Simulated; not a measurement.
# B₂ClH₃S: single points with varied inputs

How do the results and run time of B₂ClH₃S respond when the settings are drawn wide?

Method: the settings change from run to run; program: unnamed code, Gaussian basis.

**1. The molecule**

An earlier PBE0-D4 in a triple-zeta def2 set relaxation fixed the geometry.

SMILES `SBBCl`, 7 atoms, charge 0, spin multiplicity 1.

Atoms are counted from 1 here; the program's logs count them from 0.

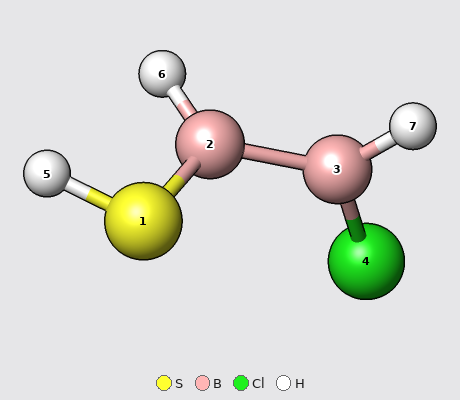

The geometry (sulfur yellow, boron pink, chlorine green, hydrogen white); atoms are numbered from 1 in the order of the file.

**2. BLYP/def2-TZVP**

Set apart from the defaults: unrestricted orbitals, D3(BJ) dispersion, high accuracy.

in.yaml

```yaml
crystal:
  periodic: [false, false, false]
  atoms:
    - {symbol: S, position_ang: [-1.770115, 0.403891, 0.325745]}
    - {symbol: B, position_ang: [-0.023913, 0.455844, 0.048708]}
    - {symbol: B, position_ang: [0.873854, -0.951246, -0.008123]}
    - {symbol: Cl, position_ang: [1.084585, -1.773836, -1.536466]}
    - {symbol: H, position_ang: [-2.042506, 1.720382, 0.290494]}
    - {symbol: H, position_ang: [0.503995, 1.519921, -0.091953]}
    - {symbol: H, position_ang: [1.435299, -1.442957, 0.925997]}
basis:
  gaussian: {orbitals: def2-TZVP}
magnetization: {spin_polarized: true, initial_magnetization: 0}
hamiltonian: {xc: {name: BLYP}, dispersion: d3bj}
accuracy: high
output: {forces: true}
```

Run with:

```
$ dft run in.yaml --threads 2 --pin off --events-out ev --progress --plain --max-ram 4352MiB
```

What it wrote:

```text
Functional definition: BLYP
  name "BLYP"
  cite "Becke, Phys. Rev. A 38, 3098 (1988) doi:10.1103/PhysRevA.38.3098"
  cite "Lee, Yang & Parr, Phys. Rev. B 37, 785 (1988) doi:10.1103/PhysRevB.37.785"
  parameter beta = 0.0042
  parameter a = 0.04918
  parameter b = 0.132
  parameter c = 0.2533
  parameter d = 0.349
  exchange = b88_x(beta = beta)
  correlation = lyp_c(a = a, b = b, c = c, d = d)
2657 factors; integrals over basis functions are off by at most 3.9e-9 eV
mean field evaluation 1: about -24753.5756 eV, gradient 3.3e1 eV
mean field evaluation 2: about -24736.5889 eV, gradient 5.9e1 eV
mean field evaluation 4: about -24760.6080 eV, gradient 4.1e0 eV
mean field evaluation 8: about -24760.6886 eV, gradient 5.4e-2 eV
mean field evaluation 16: about -24760.6886 eV, gradient 2.0e-5 eV
mean field -24760.68857552 eV, -909.9385217528 hartree, gradient 7.2e-8 eV, S^2 0.000000; 0 other end points of the search recorded, 0 dependent functions left out
the calculation of the forces begins
reference -24760.68863041 eV, -909.9385237699 hartree; 23, 23 occupied and 131, 131 virtual orbitals, 2657 factors
Total energy: -24761.03152444 eV, -909.9511248931 hartree
Atom 0 at    -1.770115     0.403891     0.325745 Å, force    -0.282942    -0.251481     0.056391 eV/Å
Atom 1 at    -0.023913     0.455844     0.048708 Å, force     0.352940    -0.064986    -0.025407 eV/Å
Atom 2 at     0.873854    -0.951246    -0.008123 Å, force    -0.066894     0.258698     0.354098 eV/Å
Atom 3 at     1.084585    -1.773836    -1.536466 Å, force     0.062003    -0.235539    -0.409735 eV/Å
Atom 4 at    -2.042506     1.720382     0.290494 Å, force    -0.097462     0.281651    -0.002517 eV/Å
Atom 5 at     0.503995     1.519921    -0.091953 Å, force     0.017180     0.023584    -0.004830 eV/Å
Atom 6 at     1.435299    -1.442957     0.925997 Å, force     0.015175    -0.011927     0.032000 eV/Å
Dipole moment:    -0.106837     0.249320     0.094864 e Å
```

Wall time 7 s (2 threads of INTEL XEON PLATINUM 8581C at 2.30GHz, shared host); peak memory 0.59 GiB.

Largest force 0.477 eV/Å, dipole 1.38 D, ⟨S²⟩ 0.000.

**3. PBEsol/x2c-TZVPPall**

This run has unrestricted orbitals, density fitting with cc-pVTZ-jkfit, D3(BJ) with three-body dispersion.

Edit in.yaml of step 2 so:

```diff
@@ -11,6 +11,4 @@
 basis:
-  gaussian: {orbitals: def2-TZVP}
+  gaussian: {orbitals: x2c-TZVPPall, fitting: {mean_field: cc-pVTZ-jkfit}}
 magnetization: {spin_polarized: true, initial_magnetization: 0}
-hamiltonian: {xc: {name: BLYP}, dispersion: d3bj}
-accuracy: high
-output: {forces: true}
+hamiltonian: {xc: {name: PBEsol}, dispersion: d3bjatm}
```

Launched as before.

What it wrote:

```text
Functional definition: PBEsol
  name "PBEsol"
  cite "Perdew et al., Phys. Rev. Lett. 100, 136406 (2008) doi:10.1103/PhysRevLett.100.136406"
  cite "Perdew, Burke & Ernzerhof, Phys. Rev. Lett. 77, 3865 (1996) doi:10.1103/PhysRevLett.77.3865"
  parent pbesol
  exchange = pbesol_x
  correlation = pbesol_c
490 factors; integrals over basis functions are off by at most 1.4e0 eV
mean field evaluation 1: about -24767.6740 eV, gradient 3.4e1 eV
mean field evaluation 2: about -24750.9778 eV, gradient 6.0e1 eV
mean field evaluation 4: about -24774.5455 eV, gradient 3.7e0 eV
mean field evaluation 8: about -24774.6157 eV, gradient 6.4e-2 eV
mean field -24774.61569441 eV, -910.4503339319 hartree, gradient 8.2e-5 eV, S^2 0.000000; 0 other end points of the search recorded, 0 dependent functions left out
reference -24774.61573480 eV, -910.4503354161 hartree; 23, 23 occupied and 165, 165 virtual orbitals, 490 factors
Total energy: -24774.68208477 eV, -910.4527737328 hartree
Relativity: scalar
```

Run time: 1.4 s. Hardware: 2 threads of INTEL XEON PLATINUM 8581C at 2.30GHz, shared host; peak memory 0.25 GiB.

⟨S²⟩ 0.000.

**4. B97/STO-3G**

This run has atoms shaken by 0.15 Å, high accuracy.

in.yaml

```yaml
crystal:
  periodic: [false, false, false]
  atoms:
    - {symbol: S, position_ang: [-1.611095, 0.526245, 0.526577]}
    - {symbol: B, position_ang: [-0.082017, 0.366364, 0.007334]}
    - {symbol: B, position_ang: [0.866313, -0.981263, -0.164640]}
    - {symbol: Cl, position_ang: [1.107878, -1.865415, -1.500934]}
    - {symbol: H, position_ang: [-1.856355, 1.787455, 0.493564]}
    - {symbol: H, position_ang: [0.225304, 1.473741, -0.127769]}
    - {symbol: H, position_ang: [1.376750, -1.459944, 0.707082]}
basis:
  gaussian: {orbitals: STO-3G}
hamiltonian: {xc: {name: B97}}
accuracy: high
output: {forces: true}
```

The command is unchanged.

What it wrote:

```text
Functional definition: B97
  name "B97"
  cite "Becke, J. Chem. Phys. 107, 8554 (1997) doi:10.1063/1.475007"
  parameter cx = 0.1943
  parameter cx0 = 0.8094
  parameter cx1 = 0.5073
  parameter cx2 = 0.7481
  parameter css0 = 0.1737
  parameter css1 = 2.3487
  parameter css2 = -2.4868
  parameter cos0 = 0.9454
  parameter cos1 = 0.7471
  parameter cos2 = -4.5961
  exchange = spin_sum(e_x_unif_s*poly(b97_u_x, cx0, cx1, cx2)) + cx*exact_x
  correlation = spin_sum(e_c_pw_same_spin*poly(b97_u_same, css0, css1, css2))
      + integral(e_c_pw_opposite_spin*poly(b97_u_opposite, cos0, cos1, cos2))
595 factors; integrals over basis functions are off by at most 2.3e-8 eV
mean field evaluation 1: about -24482.6156 eV, gradient 1.2e1 eV
mean field evaluation 2: about -24482.8576 eV, gradient 1.0e1 eV
mean field evaluation 4: about -24483.2276 eV, gradient 6.8e-2 eV
mean field evaluation 8: about -24483.1934 eV, gradient 3.6e-3 eV
mean field evaluation 16: about -24483.1934 eV, gradient 1.2e-8 eV
mean field -24483.19343523 eV, -899.7407634400 hartree, gradient 1.3e-8 eV, S^2 0.000000; 0 other end points of the search recorded, 0 dependent functions left out
the calculation of the forces begins
reference -24483.19343648 eV, -899.7407634859 hartree; 23, 23 occupied and 8, 8 virtual orbitals, 595 factors
Total energy: -24483.19343648 eV, -899.7407634859 hartree
Atom 0 at    -1.611095     0.526245     0.526577 Å, force    -5.747354    -4.343674     2.174610 eV/Å
Atom 1 at    -0.082017     0.366364     0.007334 Å, force     4.104500     1.047455    -1.380920 eV/Å
Atom 2 at     0.866313    -0.981263    -0.164640 Å, force    -2.091727     3.859856     4.068522 eV/Å
Atom 3 at     1.107878    -1.865415    -1.500934 Å, force     0.818074    -3.357524    -6.085699 eV/Å
Atom 4 at    -1.856355     1.787455     0.493564 Å, force     0.037736     3.047912    -0.205774 eV/Å
Atom 5 at     0.225304     1.473741    -0.127769 Å, force     1.895983     0.083381    -0.737851 eV/Å
Atom 6 at     1.376750    -1.459944     0.707082 Å, force     0.982788    -0.337406     2.167111 eV/Å
Dipole moment:    -0.261774     0.349684     0.158035 e Å
```

It took 2.8 s on 2 threads of INTEL XEON PLATINUM 8581C at 2.30GHz, shared host; peak memory 0.35 GiB.

Largest force 7.525 eV/Å, dipole 2.23 D.

**5. PBE-QIDH/aug-cc-pVDZ**

Options: atoms shaken by 0.15 Å, a point charge of 2.00 e beside it.

in.yaml

```yaml
crystal:
  periodic: [false, false, false]
  atoms:
    - {symbol: S, position_ang: [-1.625616, 0.445801, -0.075987]}
    - {symbol: B, position_ang: [0.166917, 0.507615, 0.083907]}
    - {symbol: B, position_ang: [0.765144, -0.976922, 0.224558]}
    - {symbol: Cl, position_ang: [0.990460, -1.751879, -1.693006]}
    - {symbol: H, position_ang: [-1.838660, 1.569772, 0.529655]}
    - {symbol: H, position_ang: [0.558949, 1.668047, -0.015803]}
    - {symbol: H, position_ang: [1.593879, -1.067352, 1.042881]}
basis:
  gaussian: {orbitals: aug-cc-pVDZ, point_charges: [{charge: 2.00, position_ang: [4.176, -0.363, -0.117]}]}
hamiltonian: {xc: {name: PBE-QIDH}}
```

Same command.

What it wrote:

```text
Functional definition: PBE-QIDH
  name "PBE-QIDH"
  cite "Brémond, Sancho-García, Pérez-Jiménez & Adamo, J. Chem. Phys. 141, 031101 (2014) doi:10.1063/1.4890314"
  cite "Perdew, Burke & Ernzerhof, Phys. Rev. Lett. 77, 3865 (1996) doi:10.1103/PhysRevLett.77.3865"
  parameter a = 3^(-1/3)
  parameter c = 1/3
  exchange = (1 - a)*pbe_x + a*exact_x
  correlation = (1 - c)*pbe_c + c*(mp2_os + mp2_ss)
1255 factors; integrals over basis functions are off by at most 1.2e-3 eV
mean field evaluation 1: about -24737.3261 eV, gradient 2.4e1 eV
mean field evaluation 2: about -24737.4331 eV, gradient 2.4e1 eV
mean field evaluation 4: about -24739.7679 eV, gradient 2.8e0 eV
mean field evaluation 8: about -24739.8217 eV, gradient 5.6e-1 eV
mean field evaluation 16: about -24739.8966 eV, gradient 1.4e0 eV
mean field -24739.92170914 eV, -909.1753534897 hartree, gradient 2.0e-6 eV, S^2 0.000000; 0 other end points of the search recorded, 0 dependent functions left out; unrestricted orbitals would lower it
12 core orbitals not correlated: weight in the atoms' cores, before any rotation towards them, 1.000 or more for the frozen orbitals, at most 0.000 for the correlated occupied ones
reference -24739.92173359 eV, -909.1753543880 hartree; 11, 11 occupied and 104, 104 virtual orbitals, 1255 factors
second order -15.26502237 eV of doubles, -0.00000000 eV of singles
Total energy: -24745.01007438 eV, -909.3623474631 hartree
```

Wall time 2.8 s (2 threads of INTEL XEON PLATINUM 8581C at 2.30GHz, shared host); peak memory 0.3 GiB.

**6. BHLYP/ANO-RCC-VTZP**

This run has charge -1, multiplicity 2, coordinates scaled by 1.25, density fitting with def2-universal-jkfit, a grid of angular degree 11, high accuracy.

in.yaml

```yaml
crystal:
  periodic: [false, false, false]
  atoms:
    - {symbol: S, position_ang: [-2.212644, 0.504863, 0.407181]}
    - {symbol: B, position_ang: [-0.029891, 0.569805, 0.060885]}
    - {symbol: B, position_ang: [1.092318, -1.189057, -0.010154]}
    - {symbol: Cl, position_ang: [1.355732, -2.217295, -1.920582]}
    - {symbol: H, position_ang: [-2.553133, 2.150477, 0.363118]}
    - {symbol: H, position_ang: [0.629994, 1.899901, -0.114942]}
    - {symbol: H, position_ang: [1.794124, -1.803696, 1.157496]}
basis:
  gaussian: {orbitals: ANO-RCC-VTZP, fitting: {mean_field: def2-universal-jkfit}, final_grid: {core_spheres: 5, valence_spheres: 4, degree: 11}}
total_charge: -1
magnetization: {spin_polarized: true, initial_magnetization: 1}
hamiltonian: {xc: {name: BHLYP}}
accuracy: high
```

Same command.

What it wrote:

```text
Functional definition: BHLYP
  name "BHLYP"
  cite "Becke, J. Chem. Phys. 98, 1372 (1993) doi:10.1063/1.464304"
  cite "Becke, Phys. Rev. A 38, 3098 (1988) doi:10.1103/PhysRevA.38.3098"
  cite "Lee, Yang & Parr, Phys. Rev. B 37, 785 (1988) doi:10.1103/PhysRevB.37.785"
  parameter a = 0.5
  exchange = (1 - a)*b88_x + a*exact_x
  correlation = lyp_c
460 factors; integrals over basis functions are off by at most 9.4e-1 eV
mean field evaluation 1: about -24823.1005 eV, gradient 1.3e1 eV
mean field evaluation 2: about -24821.4763 eV, gradient 2.2e1 eV
mean field evaluation 4: about -24825.1298 eV, gradient 2.1e0 eV
mean field evaluation 8: about -24825.2766 eV, gradient 2.0e-1 eV
mean field evaluation 16: about -24825.2876 eV, gradient 1.6e-2 eV
mean field evaluation 32: about -24825.2876 eV, gradient 7.0e-6 eV
mean field -24825.28763531 eV, -912.3124934132 hartree, gradient 2.6e-8 eV, S^2 0.761393; 2 other end points of the search recorded, 0 dependent functions left out
reference -24825.28766943 eV, -912.3124946673 hartree; 24, 23 occupied and 146, 147 virtual orbitals, 460 factors
Total energy: -24825.28766943 eV, -912.3124946673 hartree
Relativity: scalar
```

Run time: 4.6 s. Hardware: 2 threads of INTEL XEON PLATINUM 8581C at 2.30GHz, shared host; peak memory 0.29 GiB.

⟨S²⟩ 0.761.

(Continued in part 2 of 2.)

Hardware for the timed runs behind this: 2 threads of Intel Xeon Platinum 8581C. The machines were shared, and the program was a development build.
